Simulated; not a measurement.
# Li2MnO2: a trial structure relaxed

Where does Li2MnO2 go from the start given, structure listed in a database for this formula (Immm, No. 71)?

Method: DFT PBEsol, scalar-relativistic, plane waves, PAW.

1 further run of the same task is left out (it didn't finish). Runs told in other sessions of the task aren't counted.

### Step 1. The structure to begin with

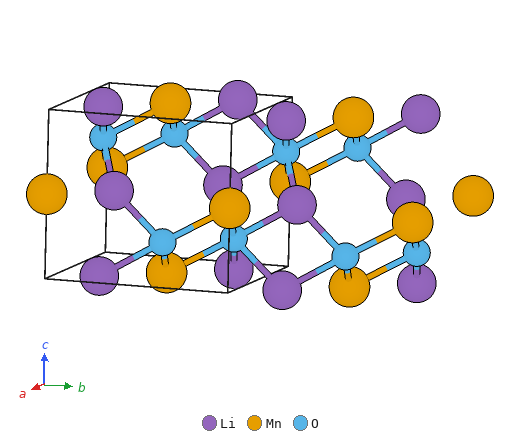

Start, viewed slightly off an axis; lithium purple, manganese amber, oxygen blue. 1×2×1 cells are drawn. Atoms on the faces are drawn again on the opposite ones.

Coordinates:

```
Li Mn O
1.0
     2.37064   -5.03418    0.00000
     2.37064    5.03418    0.00000
    -0.84905    0.00000    4.66450
Li Mn O
4 2 4
Direct
  0.72365 0.27635 0.50000
  0.22365 0.77635 0.00000
  0.27635 0.72365 0.50000
  0.77635 0.22365 0.00000
  0.50000 0.50000 0.00000
  0.00000 0.00000 0.50000
  0.39649 0.10346 0.74999
  0.89654 0.60351 0.25001
  0.60351 0.89654 0.25001
  0.10346 0.39649 0.74999
```

This is candidate A: structure listed in a database for this formula (Immm, No. 71).

### Step 2. Quick check of gap, pressure and forces (candidate A)

Input file input.yaml:

```yaml
crystal:
  lattice:
    - [2.370637821, -5.0341776499, 0.0]
    - [2.370637821, 5.0341776499, 0.0]
    - [-0.8490454698, 0.0, 4.6645001318]
  atoms:
    - { symbol: Li, position: [0.7236535, 0.2763465, 0.5] }
    - { symbol: Li, position: [0.2236495, 0.7763505, 0.0] }
    - { symbol: Li, position: [0.2763465, 0.7236535, 0.5] }
    - { symbol: Li, position: [0.7763505, 0.2236495, 0.0] }
    - { symbol: Mn, position: [0.5, 0.5, 0.0], spin: 4.0 }
    - { symbol: Mn, position: [0.0, 0.0, 0.5], spin: 4.0 }
    - { symbol: O, position: [0.396493, 0.103458, 0.749994] }
    - { symbol: O, position: [0.896542, 0.603507, 0.250006] }
    - { symbol: O, position: [0.603507, 0.896542, 0.250006] }
    - { symbol: O, position: [0.103458, 0.396493, 0.749994] }
basis:
  ecutwfc: 420
kpoints:
  mp_grid: { grid: [4, 4, 4] }
hamiltonian:
  xc: pbesol
scf:
  occupations: { method: gaussian, width: 0.1 }
  lower_state_search: "off"
output:
  forces: true
  stress: true
  eigenvalues: true
  populations: true
magnetization:
  spin_polarized: true
```

Run with:

```console
$ dft run input.yaml --threads 1 --pin off --max-ram 2560MiB --backend cpu --events-out ev --progress --plain --runs-dir out
```

The log of the run, shortened:

```text
[...]
SCF converged after 18 iterations
an eigenvalue changed by more than its tolerance at an iteration that met the thresholds in force, so the SCF went on 1 time: the last check found none over its tolerance
Magnetization: 8.3686 μB (37.1843 up, 28.8157 down)
Absolute magnetization: 8.4648 μB (∫|ρ↑−ρ↓|, with the PAW one-centre terms)
Spin contamination: 0.1318 ħ² per cell (⟨S²⟩ above its minimum at these occupations)
[...]
Free energy (F): -10798.404039 eV
[...]
E sigma→0 (E₀):  -10798.386379 eV
Entropy (-TS):   -0.035320 eV (-3.532 meV/atom)
Fermi energy:    6.840206 eV
[...]
--- Forces (eV/Å), atoms counted from 1 ---
  atom   1  Li     0.00000000     0.24813782     0.00000000
[...]
  atom   8  O      0.00011021     1.07967237     0.00055578
[...]
--- Stress (GPa, compression-positive) ---
       -7.530592       0.000000      -5.751721
        0.000000     -15.252024       0.000000
       -5.751720       0.000000      -9.616753
  P = ⅓ Tr σ = -10.7998 GPa (-107.998 kbar)
--- Band table (eV; the first three rows and the last of 48) ---
[...]
--- Löwdin populations: 10 sites ---
  site symbol       q [e]    m [muB]
     0     Li      2.3088    -0.0060
     1     Li      2.3088    -0.0060
     2     Li      2.3088    -0.0060
     3     Li      2.3088    -0.0060
     4     Mn     13.9450     4.0300
     5     Mn     13.9452     4.0284
     6      O      7.0819     0.0789
     7      O      7.0819     0.0789
     8      O      7.0819     0.0789
     9      O      7.0819     0.0789
  spilling = 0.008288 (of n_electrons = 66.000000)
```

Wall time 24 s (1 thread of Oxide Virtual Turin-like (Zen 5), shared host); peak memory 0.55 GiB.

Per atom:

```
atom  moment in the atom's sphere (μB)  Löwdin electrons
 Li1                              0.00              2.31
 Li2                              0.00              2.31
 Li3                              0.00              2.31
 Li4                              0.00              2.31
 Mn5                              3.55             13.95
 Mn6                              3.55             13.95
  O7                              0.06              7.08
  O8                              0.06              7.08
  O9                              0.06              7.08
 O10                              0.06              7.08
```

The Löwdin counts miss 0.55 of the 66 electrons, which the atomic orbitals do not span, so they are no charges.

Read-out: pressure -10.8 GPa, largest force 1.08 eV/Å, gap on this mesh none (metal). Stress or forces are large, so a loose relaxation on a coarse mesh comes first.

(Continued in part 2 of 3.)
